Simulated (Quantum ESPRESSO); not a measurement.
**NdAl: parallel and opposed starts**

Does NdAl prefer parallel or opposed moments?

Main program and level: Quantum ESPRESSO 7.5; PBE with U = 6 eV on Nd f (atomic projectors); plane waves with SSSP 1.3 efficiency PBE potentials, no spin-orbit coupling.

**1. The starting structure**

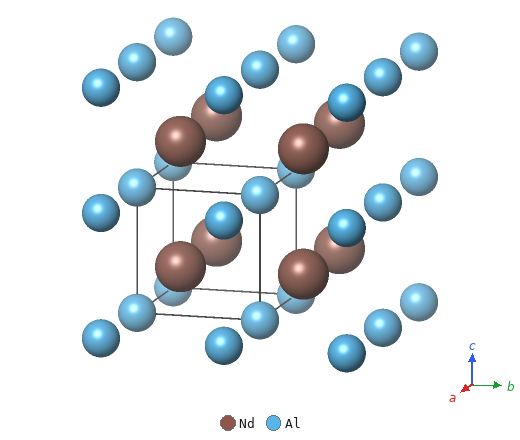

The starting structure, seen slightly off an axis (neodymium brown, aluminium blue). 2×2×2 cells are drawn. Some periodic images of atoms are drawn too.

The cell comes from the Crystallography Open Database.

**2. Run 1 (ferro +)**

The signs are those of the starting moments on the seeded atoms, the atoms that are given a moment.

pw.in

```
&CONTROL
  calculation = 'scf'
  prefix = 'pwscf'
  outdir = './tmp'
  pseudo_dir = './pseudo'
  disk_io = 'nowf'
/
&SYSTEM
  ibrav = 0
  celldm(1) = 8
  nat = 2
  ntyp = 2
  ecutwfc = 50
  ecutrho = 400
  nbnd = 16
  occupations = 'smearing'
  smearing = 'fd'
  degauss = 0.00734986
  nspin = 2
  starting_magnetization(1) = 0.2143
  starting_magnetization(2) = 0
/
&ELECTRONS
  conv_thr = 4d-09
  electron_maxstep = 150
  mixing_beta = 0.3
  diagonalization = 'paro'
/
ATOMIC_SPECIES
Nd    144.2420 Nd.paw.z_14.atompaw.wentzcovitch.v1.2.upf
Al     26.9815 Al.pbe-n-kjpaw_psl.1.0.0.UPF
CELL_PARAMETERS alat
   0.8810848056068    0.0000000000000    0.0000000000000
   0.0000000000000    0.8810848056068    0.0000000000000
   0.0000000000000    0.0000000000000    0.8810848056068
ATOMIC_POSITIONS crystal
Nd      0.5000000000    0.5000000000    0.5000000000
Al      0.0000000000    0.0000000000    0.0000000000
K_POINTS automatic
8 8 8 0 0 0
HUBBARD {atomic}
U Nd-4f 6.0000
```

The run is started by

```
$ OMP_NUM_THREADS=1 mpirun -n 2 pw.x -nk 2 -in pw.in > pw.out
```

Output:

```text
Program PWSCF v.7.5 starts

     file Nd.paw.z_14.atompaw.wentzcovitch.v1.2.upf: wavefunction(s)  6S 0P 5D 0D 0F renormalized
     file Al.pbe-n-kjpaw_psl.1.0.0.UPF: wavefunction(s)  3S 3P renormalized
     Message from routine setup:
     using ibrav=0 with symmetry is DISCOURAGED, use correct ibrav instead

     K-points division:     npool     =       2
     Subspace diagonalization in iterative solution of the eigenvalue problem:

     G-vector sticks info
     --------------------
     sticks:   dense  smooth     PW     G-vecs:    dense   smooth      PW
     Sum        1581     793    241                47257    16831    2897

     Using Slab Decomposition

     bravais-lattice index     =            0
     lattice parameter (alat)  =       8.0000  a.u.
     unit-cell volume          =     350.2056 (a.u.)^3
     number of atoms/cell      =            2
     number of atomic types    =            2
     number of electrons       =        17.00
     number of Kohn-Sham states=           16
     kinetic-energy cutoff     =      50.0000  Ry
     charge density cutoff     =     400.0000  Ry
     scf convergence threshold =      4.0E-09
     mixing beta               =       0.3000
     number of iterations used =            8  plain     mixing
     Exchange-correlation= SLA  PW   PBX  PBC
                           (   1   4   3   4   0   0   0)
     Hubbard projectors: atomic
     Hubbard parameters of DFT+U (Dudarev formulation) in eV:
     U(Nd-4f) =  6.0000

     Internal variables: lda_plus_u =T, lda_plus_u_kind = 0

     Internal variables: orbital_resolved =F, hub_pot_fix =F, apply_U = F

     celldm(1)=   8.000000  celldm(2)=   0.000000  celldm(3)=   0.000000
     celldm(4)=   0.000000  celldm(5)=   0.000000  celldm(6)=   0.000000

     crystal axes: (cart. coord. in units of alat)
               a(1) = (   0.881085   0.000000   0.000000 )
               a(2) = (   0.000000   0.881085   0.000000 )
               a(3) = (   0.000000   0.000000   0.881085 )

     reciprocal axes: (cart. coord. in units 2 pi/alat)
               b(1) = (  1.134965  0.000000  0.000000 )
               b(2) = (  0.000000  1.134965  0.000000 )
               b(3) = (  0.000000  0.000000  1.134965 )

     PseudoPot. # 1 for Nd read from file:
     Nd.paw.z_14.atompaw.wentzcovitch.v1.2.upf
     Pseudo is Projector augmented-wave + core cor, Zval = 14.0
     Generated using ATOMPAW code
     Shape of augmentation charge: BESSEL
     Using radial grid of 1105 points,  8 beta functions with:
                l(1) =   0
                l(2) =   0
                l(3) =   1
                l(4) =   1
                l(5) =   2
                l(6) =   2
                l(7) =   3
                l(8) =   3
     Q(r) pseudized with 0 coefficients

     PseudoPot. # 2 for Al read from file:
     Al.pbe-n-kjpaw_psl.1.0.0.UPF
     Pseudo is Projector augmented-wave + core cor, Zval =  3.0
     Generated using "atomic" code by A. Dal Corso  v.5.1
     Shape of augmentation charge: PSQ
     Using radial grid of 1135 points,  6 beta functions with:
                l(1) =   0
                l(2) =   0
                l(3) =   1
                l(4) =   1
                l(5) =   2
                l(6) =   2
     Q(r) pseudized with 0 coefficients

     atomic species   valence    mass     pseudopotential
     Nd               14.00   144.24200     Nd( 1.00)
     Al                3.00    26.98150     Al( 1.00)

     Starting magnetic structure
     atomic species   magnetization
     Nd              0.214
     Al              0.000

     48 Sym. Ops., with inversion, found

   Cartesian axes

     site n.     atom                  positions (alat units)
         1        Nd     tau(   1) = (   0.4405424   0.4405424   0.4405424  )
         2        Al     tau(   2) = (   0.0000000   0.0000000   0.0000000  )

     number of k points=    35  Fermi-Dirac smearing, width (Ry)=  0.0073
                       cart. coord. in units 2pi/alat
        k(    1) = (   0.0000000   0.0000000   0.0000000), wk =   0.0019531
        k(    2) = (   0.0000000   0.0000000   0.1418706), wk =   0.0117188
        k(    3) = (   0.0000000   0.0000000   0.2837411), wk =   0.0117188
        k(    4) = (   0.0000000   0.0000000   0.4256117), wk =   0.0117188
        k(    5) = (   0.0000000   0.0000000  -0.5674823), wk =   0.0058594
        [... 30 further k-points ...]

     Dense  grid:    47257 G-vectors     FFT dimensions: (  45,  45,  45)

     Smooth grid:    16831 G-vectors     FFT dimensions: (  32,  32,  32)

     Generating pointlists ...
     new r_m :   0.3148 (alat units)  2.5180 (a.u.) for type    1
     new r_m :   0.3148 (alat units)  2.5180 (a.u.) for type    2

     Initial potential from superposition of free atoms

     starting charge      16.9915, renormalised to      17.0000

     STARTING HUBBARD OCCUPATIONS:

     =================== HUBBARD OCCUPATIONS ===================
     ------------------------ ATOM    1 ------------------------
     Tr[ns(  1)] (up, down, total) =   3.00000  0.00000  3.00000
     Atomic magnetic moment for atom   1 =   3.00000
     [... lines left out ...]
     Number of occupied Hubbard levels =    3.0000

     Atomic wfc used for Hubbard projectors are NOT orthogonalized

     Starting wfcs are   36 randomized atomic wfcs
     Checking if some PAW data can be deallocated...

     Self-consistent Calculation

     iteration #  1     ecut=    50.00 Ry     beta= 0.30
     ParO style diagonalization
     ethr =  1.00E-02,  avg # of iterations =  5.0

     =================== HUBBARD OCCUPATIONS ===================
     ------------------------ ATOM    1 ------------------------
     Tr[ns(  1)] (up, down, total) =   3.95709  0.01741  3.97450
     Atomic magnetic moment for atom   1 =   3.93969
     [... lines left out ...]
     Number of occupied Hubbard levels =    3.9745

     total energy              =    -576.43014143 Ry
     estimated scf accuracy    <       0.36810007 Ry

     total magnetization       =     4.40 Bohr mag/cell
     absolute magnetization    =     4.40 Bohr mag/cell

     iteration #  2     ecut=    50.00 Ry     beta= 0.30
     ParO style diagonalization
     ethr =  2.17E-03,  avg # of iterations =  8.8

     total energy              =    -576.45599870 Ry
     estimated scf accuracy    <       1.18970432 Ry

     total magnetization       =     2.88 Bohr mag/cell
     absolute magnetization    =     2.88 Bohr mag/cell

     iteration #  3     ecut=    50.00 Ry     beta= 0.30
     ParO style diagonalization
     ethr =  2.17E-03,  avg # of iterations =  7.0

     total energy              =    -576.61637495 Ry
     estimated scf accuracy    <       0.46839462 Ry

     total magnetization       =     4.55 Bohr mag/cell
     absolute magnetization    =     4.55 Bohr mag/cell

     [... further iterations left out ...]

     iteration # 14     ecut=    50.00 Ry     beta= 0.30
     ParO style diagonalization
     ethr =  2.52E-08,  avg # of iterations =  5.8

     total energy              =    -576.84226226 Ry
     estimated scf accuracy    <       0.00000034 Ry

     total magnetization       =     4.30 Bohr mag/cell
     absolute magnetization    =     4.30 Bohr mag/cell

     iteration # 15     ecut=    50.00 Ry     beta= 0.30
     ParO style diagonalization
     ethr =  2.02E-09,  avg # of iterations =  7.7

     total energy              =    -576.84226223 Ry
     estimated scf accuracy    <       0.00000026 Ry

     total magnetization       =     4.30 Bohr mag/cell
     absolute magnetization    =     4.30 Bohr mag/cell

     iteration # 16     ecut=    50.00 Ry     beta= 0.30
     ParO style diagonalization
     ethr =  1.55E-09,  avg # of iterations =  7.0

     total energy              =    -576.84226225 Ry
     estimated scf accuracy    <          4.3E-09 Ry

     total magnetization       =     4.30 Bohr mag/cell
     absolute magnetization    =     4.30 Bohr mag/cell

     iteration # 17     ecut=    50.00 Ry     beta= 0.30
     ParO style diagonalization
     ethr =  2.54E-11,  avg # of iterations = 10.3

     Magnetic moment per site  (integrated on atomic sphere of radius R)
     atom   1 (R=0.315)  charge= 11.9831  magn=  3.8070
     atom   2 (R=0.315)  charge=  2.1890  magn=  0.1228

     End of self-consistent calculation

     =================== HUBBARD OCCUPATIONS ===================
     ------------------------ ATOM    1 ------------------------
     Tr[ns(  1)] (up, down, total) =   3.78296  0.01424  3.79720
     Atomic magnetic moment for atom   1 =   3.76872
     [... lines left out ...]
     Number of occupied Hubbard levels =    3.7972

     [... lines left out ...]
     the Fermi energy is     9.7196 ev

!    total energy              =    -576.84226226 Ry
     total all-electron energy =     -1022.985044 Ry
     estimated scf accuracy    <          1.4E-10 Ry
     smearing contrib. (-TS)   =      -0.00564610 Ry
     internal energy E=F+TS    =    -576.83661615 Ry

     The total energy is F=E-TS. E is the sum of the following terms:
     one-electron contribution =     -32.95382178 Ry
     hartree contribution      =      29.57804435 Ry
     xc contribution           =     -16.98674258 Ry
     ewald contribution        =     -92.07521805 Ry
     Hubbard energy            =       0.05346177 Ry
     one-center paw contrib.   =    -464.45233986 Ry

     total magnetization       =     4.30 Bohr mag/cell
     absolute magnetization    =     4.30 Bohr mag/cell

     convergence has been achieved in  17 iterations

=------------------------------------------------------------------------------=
   JOB DONE.
=------------------------------------------------------------------------------=
```

It took 91 s on 2 MPI ranks of Intel Xeon Platinum 8559C (Emerald Rapids), shared host; peak memory 0.64 GiB; 3 min of CPU time.

Spin moment in the atom's sphere by atom:

```csv
atom,spin moment in the atom's sphere (μB)
Nd1,3.81
Al2,0.12
```

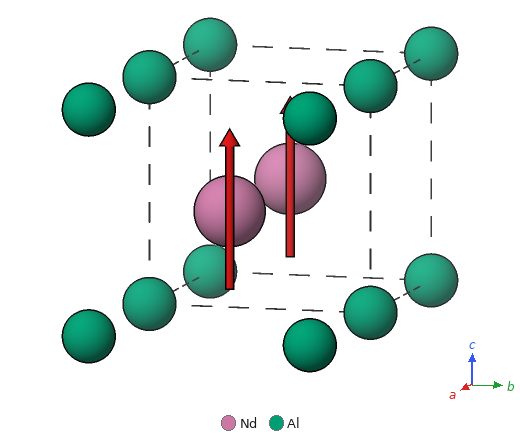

Spin moment in the atom's sphere as arrows, the longest 3.81 μB. Up and down stand for the sign. Arrows give size and sign along the axis of quantisation, drawn up and down the page. 2×1×1 cells are drawn. Some periodic images of atoms are drawn too.

Numbers from this step:

```yaml
smearing_term_ts: 0.07682 eV
magnetization: 4.298 μB
absolute_magnetization: 4.298 μB
final_state: ferromagnetic
```

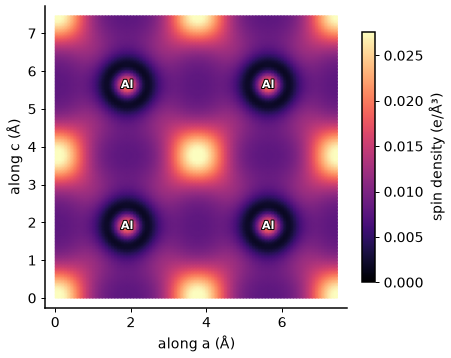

Spin density in the ac plane at fractional y = 0.000, with atoms of Al within 0.2 Å of it. The map starts off the cell's origin, so that atoms lie inside it.

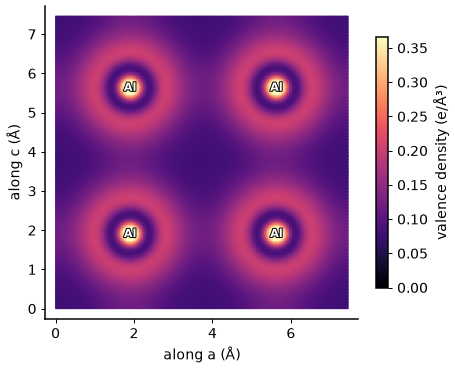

Valence density in the ac plane at fractional y = 0.000, with atoms of Al within 0.2 Å of it. It is the smooth field of the valence electrons, not physical close to the nuclei. The map starts off the cell's origin, so that atoms lie inside it.

[end of part 1 of 2]

[Logs and program files are shortened in this print: banners, set-up blocks, solver, clock and traceback lines can be left out without a mark of their own.]

[Logs are printed without paths, hosts, clocks, repeated set-up lines and the standing remarks that a program may print on its own settings, such as how far it seeks lower states.]

[Hosts, paths, dates, database ids (printed as entryN), source tags and the programs' standing remarks are cut or masked in the printed files.]

[Where a cell is said to come from a database of computed structures, the database is the Materials Project.]
